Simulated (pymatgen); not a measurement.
# Site occupancy in a powder pattern: S for O in CaFeO₂

CaFeO₂ (space group P4̄2₁m, No. 113), with a = 5.564 Å and c = 3.452 Å (computed by DFT). Kinematic patterns for Co Kα₁ radiation (1.7890 Å), with 5 %, 40 % and 50 % of the O atoms replaced at random by S. Each pattern is scaled to its strongest line.

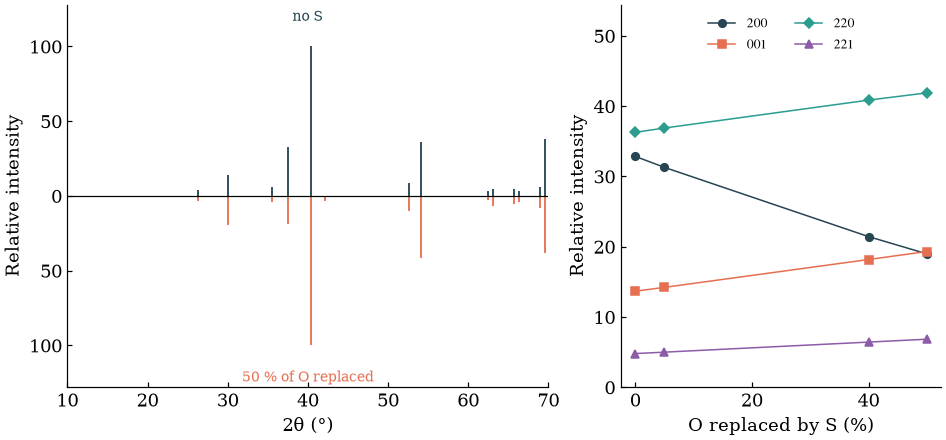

(200) at 37.51° changes most, from 33 % of the strongest line to 19 %. S has 16 electrons, O 8, so the site scatters X-rays more strongly, and lines in which it adds to or cancels the other atoms grow or fade. The cell was kept fixed, so the lines stay where they are; in a real solid solution the lattice constants would change too and shift them. The run says nothing on whether this crystal structure is the stable one.

Run times and hardware (pymatgen, X-ray powder pattern, CaFeO2): 4 runs, 1.2 to 1.3 s each, on 1 thread of Arm Neoverse V2, shared host.
